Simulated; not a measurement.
# Run report: LiNbO₂, single-point calculation

LiNbO₂ (P2₁, 8 atoms in the cell), computed with DFT r2SCAN, scalar-relativistic, plane waves, PAW, no spin polarisation.

The structure derives from an entry of the Crystallography Open Database. It belongs to a series of runs on one base structure; here: mode 7 (218.1 1/cm) frozen in, largest displacement -0.150 A. Figures and captions count atoms from 1; the log counts them from 0 in places.

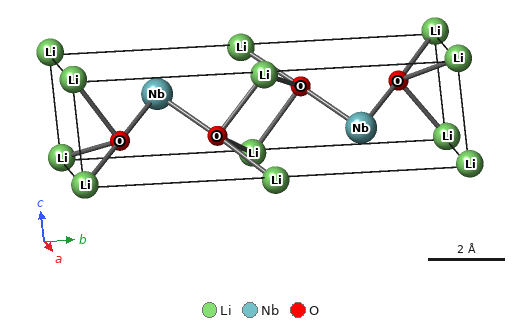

*The input geometry (ball-and-stick view of the cell of the calculation, set on other vectors, seen slightly off an axis). An atom can appear more than once, as a periodic image.*

Input
```yaml
crystal:
  lattice:
    - [2.903350648, 0.0, 0.0]
    - [-1.451675324, 2.5143754173, 0.0]
    - [0.0, 0.0, 10.4353057104]
  atoms:
    - { symbol: Li, position: [0.0576242008, 0.0421838427, 0.0] }
    - { symbol: Li, position: [-0.0576242008, -0.0421838427, 0.5] }
    - { symbol: Nb, position: [0.3333333333, 0.6666666667, 0.75] }
    - { symbol: Nb, position: [0.6666666667, 0.3333333333, 0.25] }
    - { symbol: O, position: [0.3373200838, 0.6695851705, 0.1231766285] }
    - { symbol: O, position: [0.6626799162, 0.3304148295, 0.6231766285] }
    - { symbol: O, position: [0.3293465829, 0.6637481628, 0.3768233715] }
    - { symbol: O, position: [0.6706534171, 0.3362518372, 0.8768233715] }
basis:
  ecutwfc: 500
kpoints:
  mp_grid: { grid: [12, 12, 4] }
hamiltonian:
  xc: r2scan
scf:
  occupations: { method: gaussian, width: 0.05 }
output:
  forces: true
  stress: true
  eigenvalues: true
  write_density: true
  write_potential: true
  elf: true
  volumetric_format: npy
```

Hardware: 2 threads of Intel Xeon @ 2.50GHz (Skylake/Cascade Lake), 192 GiB of memory available, shared host.

Launch command:
```bash
dft run input.yaml --threads 2 --pin off --max-ram 5120MiB --backend cpu --events-out ev --progress --plain --runs-dir out
```

What the program printed
```
Engine: dft, x86_64-unknown-linux-gnu
Pseudopotentials: kind: paw
Pseudopotential: Li, paw, valence charge 3, recommended cutoff 500 eV (meta_gga), Li.paw
Pseudopotential: Nb, paw, valence charge 13, recommended cutoff 500 eV (meta_gga), Nb.paw
Pseudopotential: O, paw, valence charge 6, recommended cutoff 500 eV (meta_gga), O.paw
Functional definition: r2SCAN
  parameter k0 = 0.174
  parameter k1 = 0.065
  parameter a1 = 4.9479
  exchange = r2scan_x(k0 = k0, k1 = k1, a1 = a1)
  correlation = r2scan_c
Crystal: 8 atoms, lattice volume = 76.179 Å³
Basis set: ecut = 500 eV, 1911 PW (Γ), exchange–correlation on 96×96×320 points (64 copies of the dense FFT grid, shifted against one another)
Bands: 36, of which v1, the nominal top of the filled ones, is band 28 counted from 1 (27 counted from 0)
Symmetry: 2 space group operations
Space group: P21 (ITA 4), of the structure as read, at distance tolerance 4.2e-5 Å
k-points: 222 of 576 (time reversal used)
Non-local potential: Li, projectors of the file, l = 0: 3, l = 1: 2, l = 2: 1
Non-local potential: Nb, projectors of the file, l = 0: 3, l = 1: 2, l = 2: 2, l = 3: 1
Non-local potential: O, projectors of the file, l = 0: 2, l = 1: 2, l = 2: 1
PAW form: soft (Blöchl's): semilocal exchange-correlation on the pseudo side does not see the compensation charge
PAW frozen core: Nb, regenerated for the run's functional (the file was generated under x = pbe(κ = 0.804, μ = 0.2195149727645171), c = pbe(β = 0.06672455060314922))
PAW frozen core: O, regenerated for the run's functional (the file was generated under x = pbe(κ = 0.804, μ = 0.2195149727645171), c = pbe(β = 0.06672455060314922))
PAW one-centre angular grid: Li, 302 points (default); XC on 327 of its mesh's 2665 points in the sphere
PAW one-centre angular grid: Nb, 590 points (default); XC on 160 Gauss nodes
PAW one-centre angular grid: O, 302 points (default); XC on 160 Gauss nodes
Initial density: superposition of atomic densities (neutral atoms: chi_scale 0, normalization atom), corrected by the library's trained network
Initial wavefunctions: pseudopotential atomic-orbital guess
Functional: x = r2scan, c = r2scan; τ floored in thin density (d = 2e-4 eV/Å³)
SCF iter   1: F=—  HF=-11822.095792 eV  |F-HF|=—  |Δ(HF+E_count)|=         —  Δρ=1.48e-2  dr2=1.46e-1  dr2_τ=3.47e-1  ethr=1.77e-3  ⟨swp⟩=6.7  Hψ=32951  notcnv=0  defer=3
preconditioner: auto → Resta (q_TF=auto, 2.592 Å⁻¹)  ε∞=5.2  [insulator: Δε(μ)=1.842 eV  Ē_g=12.410 eV  σ=0.050 eV  W_gap=1.00  n_scr=26 (ndim 8)  ℏωp=25.5 eV  f_vac=0.000  D(μ)=0.00/eV (n_scr^D=0)  ε∞_Penn≈5.2]
SCF iter   2: F=—  HF=-11822.285333 eV  |F-HF|=—  |Δ(HF+E_count)|=   1.90e-1  Δρ=7.74e-3  dr2=1.71e-2  dr2_τ=5.19e-3  ethr=2.60e-4  ⟨swp⟩=2.2  Hψ=14940  notcnv=0  defer=647
SCF iter   3: F=—  HF=-11822.290301 eV  |F-HF|=—  |Δ(HF+E_count)|=   4.97e-3  Δρ=2.84e-3  dr2=2.72e-3  dr2_τ=3.41e-4  ethr=3.05e-5  ⟨swp⟩=3.0  Hψ=12940  notcnv=0  defer=647
SCF iter   4: F=—  HF=-11822.291531 eV  |F-HF|=—  |Δ(HF+E_count)|=   1.23e-3  Δρ=4.74e-4  dr2=1.05e-4  dr2_τ=1.53e-5  ethr=4.86e-6  ⟨swp⟩=2.6  Hψ=12331  notcnv=0  defer=647
SCF iter   5: F=—  HF=-11822.291593 eV  |F-HF|=—  |Δ(HF+E_count)|=   6.15e-5  Δρ=1.29e-4  dr2=1.24e-5  dr2_τ=8.05e-7  ethr=1.88e-7  ⟨swp⟩=2.1  Hψ=11106  notcnv=0  defer=647
SCF iter   6: F=—  HF=-11822.291596 eV  |F-HF|=—  |Δ(HF+E_count)|=   3.61e-6  Δρ=4.33e-5  dr2=1.54e-6  dr2_τ=1.03e-7  ethr=2.21e-8  ⟨swp⟩=2.0  Hψ=11491  notcnv=0  defer=647
SCF iter   7: F=—  HF=-11822.291596 eV  |F-HF|=—  |Δ(HF+E_count)|=   1.27e-7  Δρ=1.34e-5  dr2=1.44e-7  dr2_τ=3.05e-9  ethr=2.74e-9  ⟨swp⟩=2.4  Hψ=9962  notcnv=0  defer=647
SCF iter   8: F=-11822.291596 eV  HF=-11822.291596 eV  |F-HF|=1.77e-9  |Δ(HF+E_count)|=   8.78e-9  Δρ=2.18e-6  dr2=3.36e-9  dr2_τ=1.97e-10  ethr=1.79e-10  ⟨swp⟩=12.5  Hψ=48550  notcnv=0
SCF 1 converged in 8 iterations: F = -11822.291596 eV  dr2 = 3.36e-9
  greatest PAW one-centre occupation: 1.000 electrons in one spin orbital (limit 2), on the Nb atom at site 3 (counted from 0), in its partial waves of l = 0
```

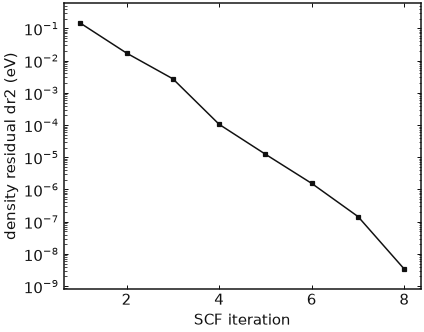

*Convergence of the self-consistent field: density residual dr2 against the SCF iteration.*

The residual falls at every step.

```
SCF converged after 8 iterations
Free energy (F): -11822.291596 eV
Harris-Foulkes:  -11822.291596 eV  (|F-HF|=1.77e-9)
Internal energy: -11822.291596 eV  (E = F + TS)
E sigma→0 (E₀):  -11822.291596 eV
Fermi energy:    14.286433 eV
--- Per-component energies (eV) ---
  E_band       = -375.891407
  E_kinetic    = 1546.882137
  E_local      = -3237.506213  (includes V_loc(G=0)·N_el)
  E_nonlocal   = 357.819725
  E_hartree    = 1112.884310
  E_xc         = -659.744560
  E_vxc        = -933.154714  (∫ρ·V_xc dr)
  E_paw        = -6862.816110  (= ΣΔE_a)
  E_vpaw       = -394.042279  (= ΣTr[D̂ρ^β])
  E_aug_tail   = 0.003887  (compensation charges beyond the density's cutoff)
  E_vtau       = 58.336650  (kinetic-family band-sum trace: ∫τ·v_τ [+ j·A + Jᵃ·Aᵃ] dr)
  E_ewald      = -4079.302147
  E_core_change = -0.512625  (= ΣΔE_core)
  E_smearing   = -0.000000  (= −TS)
  E_closure    = -0.000000  (closes the sum)
  Σ components = -11822.291596   (vs F -11822.291596, Δ=0.00e0)
--- Forces (eV/Å), atoms counted from 1 ---
  atom   1  Li    -0.13340538    -0.13333765     0.00724980
  atom   2  Li     0.13340538     0.13333765     0.00724980
  atom   3  Nb    -0.00704755     0.00000173     0.00112329
  atom   4  Nb     0.00704755    -0.00000173     0.00112329
  atom   5  O     -0.04087565    -0.01806108     0.03003188
  atom   6  O      0.04087565     0.01806108     0.03003188
  atom   7  O     -0.00498090     0.01790759    -0.03838124
  atom   8  O      0.00498090    -0.01790759    -0.03838124
  max |Σ_I F_I| component: 4.75e-5 eV/Å
--- Stress (GPa, compression-positive) ---
        0.207819       0.146597       0.000000
        0.146602       0.203103       0.000000
        0.000000       0.000000       0.386895
  P = ⅓ Tr σ = 0.2659 GPa (2.659 kbar)
--- Band table (eV; the first three rows and the last of 222) ---
  k-point 0: bands = ["-44.2525", "-44.2524", "-33.8299", "-33.8296", "-19.9114", "-19.9101", "-18.9482", "-18.9481", "-18.9481", "-18.9481", "-8.2447", "-8.0583", "-7.0351", "-6.8018", "5.1243", "6.0706", "7.9228", "8.0529", "8.0545", "8.1012", "8.1069", "8.7624", "8.7644", "8.8519", "8.8567", "9.5232", "12.9275", "13.3648", "15.2085", "15.2099", "15.2973", "15.2993", "16.7210", "16.7387", "16.8225", "16.8266"]
  k-point 1: bands = ["-44.2525", "-44.2524", "-33.8299", "-33.8297", "-19.9112", "-19.9103", "-18.9482", "-18.9482", "-18.9481", "-18.9481", "-8.2212", "-8.0904", "-6.9963", "-6.8323", "5.2241", "5.8656", "8.0594", "8.0608", "8.0910", "8.0938", "8.2143", "8.7762", "8.7789", "8.8394", "8.8436", "9.3072", "13.0149", "13.3188", "15.2216", "15.2230", "15.2844", "15.2862", "16.7371", "16.7513", "16.8103", "16.8135"]
  k-point 2: bands = ["-44.2525", "-44.2525", "-33.8298", "-33.8298", "-19.9108", "-19.9108", "-18.9482", "-18.9482", "-18.9481", "-18.9481", "-8.1599", "-8.1599", "-6.9102", "-6.9102", "5.5011", "5.5011", "8.0759", "8.0759", "8.0768", "8.0768", "8.7785", "8.7785", "8.8084", "8.8084", "8.8184", "8.8184", "13.1867", "13.1867", "15.2530", "15.2530", "15.2546", "15.2546", "16.7754", "16.7754", "16.7822", "16.7822"]
  k-point 221: bands = ["-44.0466", "-44.0466", "-33.8040", "-33.8040", "-20.3970", "-20.3970", "-19.4942", "-19.4942", "-19.2480", "-19.2480", "-7.3476", "-7.3476", "-7.0087", "-7.0087", "5.5985", "5.5985", "6.1423", "6.1423", "7.0781", "7.0781", "7.4898", "7.4898", "8.6248", "8.6248", "8.9705", "8.9705", "12.2484", "12.2484", "16.7732", "16.7732", "17.1152", "17.1152", "17.8349", "17.8349", "18.3536", "18.3536"]
```

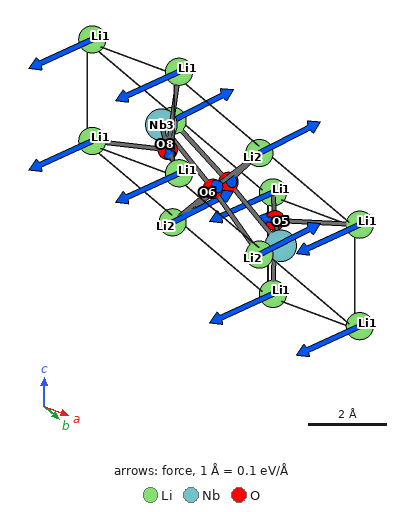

*Forces on the atoms as blue arrows (ball-and-stick view of the cell of the calculation, set on other vectors, seen at an oblique angle; atoms are numbered from 1 in the order of the input); the smallest are left out.*

The largest act on Li1, Li2 (0.19 eV/Å). The geometry is not a stationary point of this energy.

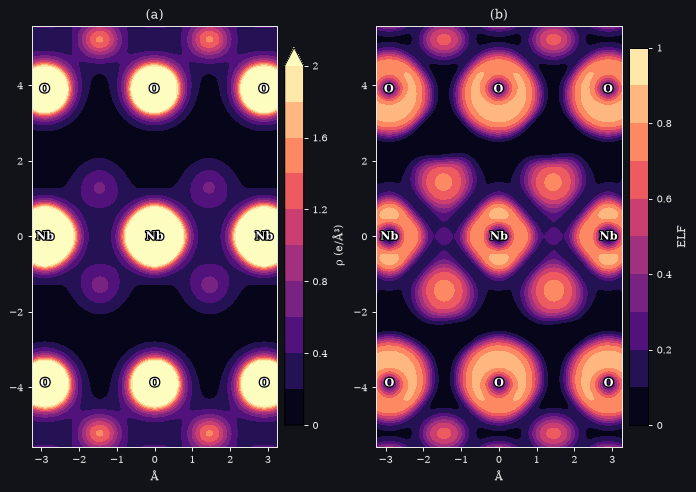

*(a) valence pseudo-density; (b) ELF on the (001) plane of the conventional cell.*

Nb–Nb (2.90 Å): ρ at the midpoint is about 0.28 e/Å³; the ELF is about 0.20 at the midpoint. Away from the nuclei the density in this plane falls to 0.04 e/Å³ at its lowest. The strong features right at Nb lie inside the PAW spheres (semicore, d or f shells) and say nothing about bonding. The fields are those of the smooth PAW valence density.

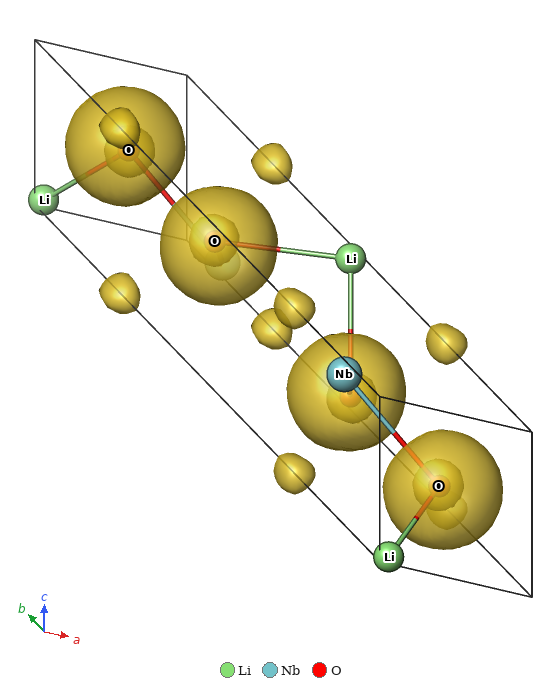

*Isosurface of the ELF at 0.7 (yellow), seen at an oblique angle. Only the valence region is drawn (cores and ρ < 0.01 e/Å³ removed). Sticks mark near contacts. The outline is the cell set on symmetry axes.*

Values along the shortest contacts: Li–O (2.01 Å): the ELF is about 0.55 at the midpoint. Nb–O (2.13 Å): the ELF peaks at about 0.80 in the valence shell of O, 0.6 Å from its nucleus, and drops to about 0.15 between the two atoms.

Summary

```csv
quantity,value
outcome,converged
space group (tolerance 0.01 Å),P2₁ (4)
electrons treated,56
free energy,−11822.2916 eV
Fermi energy,14.286 eV
gap on the k-point mesh,1.84 eV
pressure,0.27 GPa
largest force (length of the vector),0.189 eV/Å
wall time,86 s (CPU time 2.8 min)
peak memory,0.96 GiB
```
